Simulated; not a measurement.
# C3H6F radical: one molecule under many settings, part 2 of 2

Gaussian basis; the settings change from run to run. The steps go on from the part before.

## 7. r2SCAN0/STO-3G

Set apart from the defaults: a grid of angular degree 47, D4 dispersion, high accuracy.

Input file in.yaml:

```yaml
crystal:
  periodic: [false, false, false]
  atoms:
    - {symbol: C, position_ang: [-1.092140, 0.803343, -0.313290]}
    - {symbol: C, position_ang: [0.140211, 0.022548, -0.534285]}
    - {symbol: C, position_ang: [0.712815, -0.591790, 0.723340]}
    - {symbol: F, position_ang: [-0.123023, -0.995789, -1.451755]}
    - {symbol: H, position_ang: [-1.811717, 0.904481, -1.114520]}
    - {symbol: H, position_ang: [-1.220558, 1.379886, 0.593071]}
    - {symbol: H, position_ang: [0.908912, 0.651931, -1.013117]}
    - {symbol: H, position_ang: [-0.019245, -1.254141, 1.188729]}
    - {symbol: H, position_ang: [0.976726, 0.192795, 1.435956]}
    - {symbol: H, position_ang: [1.611119, -1.164363, 0.488871]}
basis:
  gaussian: {orbitals: STO-3G, final_grid: {core_spheres: 20, valence_spheres: 16, degree: 47}}
magnetization: {spin_polarized: true, initial_magnetization: 1}
hamiltonian: {xc: {name: r2SCAN0}, dispersion: d4}
accuracy: high
output: {forces: true}
```

Launch:

```bash
> dft run in.yaml --threads 4 --pin off --events-out ev --progress --plain --max-ram 10444MiB
```

Log (excerpt; [...] marks lines left out):

```text
Functional definition: r2SCAN0
  name "r2SCAN0"
  cite "Bursch, Neugebauer, Ehlert & Grimme, J. Chem. Phys. 156, 134105 (2022) doi:10.1063/5.0086040"
  cite "Furness, Kaplan, Ning, Perdew & Sun, J. Phys. Chem. Lett. 11, 8208 (2020) doi:10.1021/acs.jpclett.0c02405"
  cite "Furness, Kaplan, Ning, Perdew & Sun, J. Phys. Chem. Lett. 11, 9248 (2020) doi:10.1021/acs.jpclett.0c03077"
  parent r2scan
[...]
525 factors; integrals over basis functions are off by at most 3.8e-9 eV
[...]
mean field -5843.10604024 eV, -214.7301863792 hartree, gradient 7.8e-8 eV, S^2 0.757187; 0 other end points of the search recorded, 0 dependent functions left out
[...]
reference -5843.10604099 eV, -214.7301864067 hartree; 17, 16 occupied and 9, 10 virtual orbitals, 525 factors
Total energy: -5843.14474461 eV, -214.7316087388 hartree
Atom 0 at    -1.092140     0.803343    -0.313290 Å, force    -1.112321     0.829082     0.532884 eV/Å
Atom 1 at     0.140211     0.022548    -0.534285 Å, force     0.511155    -0.468086    -1.428807 eV/Å
Atom 2 at     0.712815    -0.591790     0.723340 Å, force     0.537618    -0.235704     1.380275 eV/Å
Atom 3 at    -0.123023    -0.995789    -1.451755 Å, force    -0.268076    -0.821399    -0.635369 eV/Å
Atom 4 at    -1.811717     0.904481    -1.114520 Å, force    -0.175887     0.067500    -0.182254 eV/Å
Atom 5 at    -1.220558     1.379886     0.593071 Å, force    -0.110318     0.162360     0.181299 eV/Å
Atom 6 at     0.908912     0.651931    -1.013117 Å, force     0.545294     0.601542     0.041871 eV/Å
Atom 7 at    -0.019245    -1.254141     1.188729 Å, force    -0.009623    -0.049980     0.040372 eV/Å
Atom 8 at     0.976726     0.192795     1.435956 Å, force     0.027686    -0.020762     0.081520 eV/Å
Atom 9 at     1.611119    -1.164363     0.488871 Å, force     0.054471    -0.064552    -0.011790 eV/Å
Dipole moment:     0.051417     0.156539     0.158863 e Å
```

Wall time 1.8 s (4 threads of Arm Neoverse V1, shared host).

Largest force 1.588 eV/Å, dipole 1.10 D, ⟨S²⟩ 0.757.

## 8. B2GP-PLYP/6-31G*

Options: charge +1, multiplicity 1, density fitting with cc-pVTZ-jkfit, relativity set to none.

Edit in.yaml of step 7 so:

```diff
@@ -14,6 +14,5 @@
 basis:
-  gaussian: {orbitals: STO-3G, final_grid: {core_spheres: 20, valence_spheres: 16, degree: 47}}
-magnetization: {spin_polarized: true, initial_magnetization: 1}
-hamiltonian: {xc: {name: r2SCAN0}, dispersion: d4}
-accuracy: high
+  gaussian: {orbitals: "6-31G*", fitting: {mean_field: cc-pVTZ-jkfit}}
+total_charge: 1
+hamiltonian: {xc: {name: B2GP-PLYP}, pseudopotentials: {relativity: none}}
 output: {forces: true}
```

The command is unchanged.

Log (excerpt; [...] marks lines left out):

```text
Functional definition: B2GP-PLYP
  name "B2GP-PLYP"
  cite "Karton, Tarnopolsky, Lamère, Schatz & Martin, J. Phys. Chem. A 112, 12868 (2008) doi:10.1021/jp801805p"
  cite "Becke, Phys. Rev. A 38, 3098 (1988) doi:10.1103/PhysRevA.38.3098"
  cite "Lee, Yang & Parr, Phys. Rev. B 37, 785 (1988) doi:10.1103/PhysRevB.37.785"
[...]
496 factors; integrals over basis functions are off by at most 1.4e-1 eV
[...]
mean field -5901.34686039 eV, -216.8704970426 hartree, gradient 8.5e-6 eV, S^2 0.000000; 0 other end points of the search recorded, 0 dependent functions left out
4 core orbitals not correlated: weight in the atoms' cores, before any rotation towards them, 1.000 or more for the frozen orbitals, at most 0.000 for the correlated occupied ones
reference -5901.34694068 eV, -216.8704999935 hartree; 12, 12 occupied and 56, 56 virtual orbitals, 496 factors
[...]
Atom 0 at    -1.092140     0.803343    -0.313290 Å, force     1.841752     0.119312    -0.795483 eV/Å
Atom 1 at     0.140211     0.022548    -0.534285 Å, force    -1.352884    -1.397467    -0.579634 eV/Å
Atom 2 at     0.712815    -0.591790     0.723340 Å, force     0.284336    -0.163043     1.007326 eV/Å
Atom 3 at    -0.123023    -0.995789    -1.451755 Å, force    -0.086805     0.808662     0.297550 eV/Å
Atom 4 at    -1.811717     0.904481    -1.114520 Å, force    -0.490162    -0.386366    -0.005461 eV/Å
Atom 5 at    -1.220558     1.379886     0.593071 Å, force    -0.069967     0.160295     0.174749 eV/Å
Atom 6 at     0.908912     0.651931    -1.013117 Å, force    -0.096956     0.823225     0.176511 eV/Å
Atom 7 at    -0.019245    -1.254141     1.188729 Å, force     0.095548    -0.027920    -0.094307 eV/Å
Atom 8 at     0.976726     0.192795     1.435956 Å, force     0.023610    -0.013520    -0.031011 eV/Å
Atom 9 at     1.611119    -1.164363     0.488871 Å, force    -0.148473     0.076823    -0.150242 eV/Å
Dipole moment:    -0.455308     0.953647     0.346719 e Å
```

It took 1.6 s on 4 threads of Arm Neoverse V1, shared host.

Largest force 2.030 eV/Å.

## 9. B97M-V/6-31G*

This run has restricted open-shell orbitals.

Edit in.yaml of step 8 so:

```diff
@@ -14,5 +14,5 @@
 basis:
-  gaussian: {orbitals: "6-31G*", fitting: {mean_field: cc-pVTZ-jkfit}}
-total_charge: 1
-hamiltonian: {xc: {name: B2GP-PLYP}, pseudopotentials: {relativity: none}}
+  gaussian: {orbitals: "6-31G*"}
+magnetization: {spin_polarized: false, initial_magnetization: 1}
+hamiltonian: {xc: {name: B97M-V}}
 output: {forces: true}
```

Same command.

Log (excerpt; [...] marks lines left out):

```text
Functional definition: B97M-V
  name "B97M-V"
  cite "Mardirossian & Head-Gordon, J. Chem. Phys. 142, 074111 (2015) doi:10.1063/1.4907719"
  cite "Becke, J. Chem. Phys. 107, 8554 (1997) doi:10.1063/1.475007"
  cite "Vydrov & Van Voorhis, J. Chem. Phys. 133, 244103 (2010) doi:10.1063/1.3521275"
  # Of w^i u^j: cxij and so on, Table III.
[...]
  gx(w, u) = cx00 + cx01*u + cx02*u^2 + (cx10 + cx11*u)*w
  gss(w, u) = css00 + css02*u^2 + css10*w + (css32*w^3 + css42*w^4)*u^2
  gos(w, u) = cos00 + cos01*u + cos03*u^3 + cos10*w + cos32*w^3*u^2
[...]
      + integral(e_c_pw_mod_opposite_spin*gos(b97_w_opposite, b97_u_opposite)) + vv10(b, c)
893 factors; their error is unknown
[...]
mean field -5922.80091429 eV, -217.6589189814 hartree, gradient 7.3e-5 eV, S^2 0.750000; 0 other end points of the search recorded, 0 dependent functions left out
[...]
Atom 0 at    -1.092140     0.803343    -0.313290 Å, force    -0.020106    -0.073852     0.025349 eV/Å
Atom 1 at     0.140211     0.022548    -0.534285 Å, force    -0.015515     0.166491    -0.026276 eV/Å
Atom 2 at     0.712815    -0.591790     0.723340 Å, force     0.000289     0.026116    -0.038523 eV/Å
Atom 3 at    -0.123023    -0.995789    -1.451755 Å, force    -0.044137    -0.104542    -0.013075 eV/Å
Atom 4 at    -1.811717     0.904481    -1.114520 Å, force     0.045167     0.011804     0.056202 eV/Å
Atom 5 at    -1.220558     1.379886     0.593071 Å, force    -0.014962    -0.002848    -0.058256 eV/Å
Atom 6 at     0.908912     0.651931    -1.013117 Å, force     0.050180     0.007020     0.025972 eV/Å
Atom 7 at    -0.019245    -1.254141     1.188729 Å, force     0.016174     0.005733    -0.010449 eV/Å
Atom 8 at     0.976726     0.192795     1.435956 Å, force     0.004992    -0.032514     0.022657 eV/Å
Atom 9 at     1.611119    -1.164363     0.488871 Å, force    -0.022081    -0.003410     0.016400 eV/Å
Dipole moment:     0.071161     0.247266     0.236667 e Å
```

Wall time 4.9 s (4 threads of Arm Neoverse V1, shared host).

Largest force 0.169 eV/Å, dipole 1.68 D.

## 10. B97M-V/ANO-RCC-VTZP

Edit in.yaml of step 9 so:

```diff
@@ -14,5 +14,4 @@
 basis:
-  gaussian: {orbitals: "6-31G*"}
-magnetization: {spin_polarized: false, initial_magnetization: 1}
+  gaussian: {orbitals: ANO-RCC-VTZP}
+magnetization: {spin_polarized: true, initial_magnetization: 1}
 hamiltonian: {xc: {name: B97M-V}}
-output: {forces: true}
```

The command is unchanged.

Log (excerpt; [...] marks lines left out):

```text
Functional definition: B97M-V
  name "B97M-V"
  cite "Mardirossian & Head-Gordon, J. Chem. Phys. 142, 074111 (2015) doi:10.1063/1.4907719"
  cite "Becke, J. Chem. Phys. 107, 8554 (1997) doi:10.1063/1.475007"
  cite "Vydrov & Van Voorhis, J. Chem. Phys. 133, 244103 (2010) doi:10.1063/1.3521275"
  # Of w^i u^j: cxij and so on, Table III.
[...]
  gx(w, u) = cx00 + cx01*u + cx02*u^2 + (cx10 + cx11*u)*w
  gss(w, u) = css00 + css02*u^2 + css10*w + (css32*w^3 + css42*w^4)*u^2
  gos(w, u) = cos00 + cos01*u + cos03*u^3 + cos10*w + cos32*w^3*u^2
[...]
      + integral(e_c_pw_mod_opposite_spin*gos(b97_w_opposite, b97_u_opposite)) + vv10(b, c)
1204 factors; their error is unknown
[...]
mean field -5929.45442591 eV, -217.9034310235 hartree, gradient 3.8e-5 eV, S^2 0.754884; 0 other end points of the search recorded, 0 dependent functions left out
reference -5929.45452638 eV, -217.9034347160 hartree; 17, 16 occupied and 187, 188 virtual orbitals, 1204 factors
Total energy: -5929.45452638 eV, -217.9034347160 hartree
Relativity: scalar
```

Wall time 15 s (4 threads of Arm Neoverse V1, shared host); peak memory 0.5 GiB.

⟨S²⟩ 0.755.

## 11. All runs side by side

```
              level  charge  multiplicity  geometry  functions  energy (eV)   time
      wB97X/cc-pVTZ       0             2   relaxed        204    -5924.751   40 s
      B97/def2-TZVP       0             2   relaxed        160    -5924.485   18 s
        RPBE/STO-3G       0             4   relaxed         26    -5836.407  1.6 s
      SVWN5/cc-pVTZ       0             2   relaxed        204    -5878.503  8.5 s
    r2SCAN50/6-31G*       0             2   relaxed         72    -5919.771  1.8 s
     r2SCAN0/STO-3G       0             2   relaxed         26    -5843.145  1.8 s
   B2GP-PLYP/6-31G*       1             1   relaxed         72    -5907.348  1.6 s
      B97M-V/6-31G*       0             2   relaxed         72    -5922.801  4.9 s
B97M-V/ANO-RCC-VTZP       0             2   relaxed        204    -5929.455   15 s
```

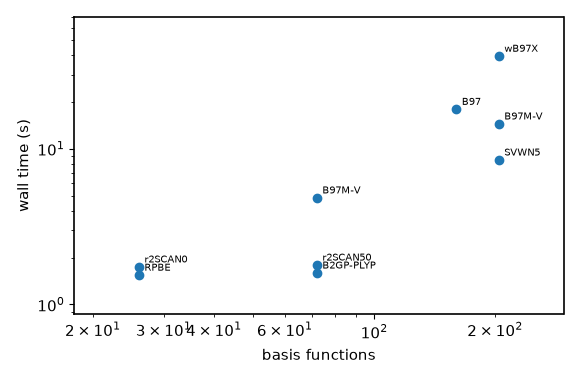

Wall time against the number of basis functions (shared host).

## 12. Results

The summary covers parts 1 to 2.

```
                                         quantity                value
                                             runs                    9
                                         quickest   RPBE/STO-3G, 1.6 s
                                          slowest  wB97X/cc-pVTZ, 40 s
spread of total energies, same state and geometry              86.3 eV
                  dipole, same state and geometry       1.10 to 1.87 D
```

**Reading.** wB97X/cc-pVTZ took 25 times as long as RPBE/STO-3G. The jobs differ in tasks and options as well as level. Total energies at one charge and spin differ by 86 eV between levels, so only differences within one level mean anything. At the PBE0-D4/def2-TZVP geometry and in the same state, the sound runs without point charges leave forces up to 1.59 eV/Å (r2SCAN0/STO-3G). At that geometry and state the dipole changes by 70 % between the lowest and highest value.
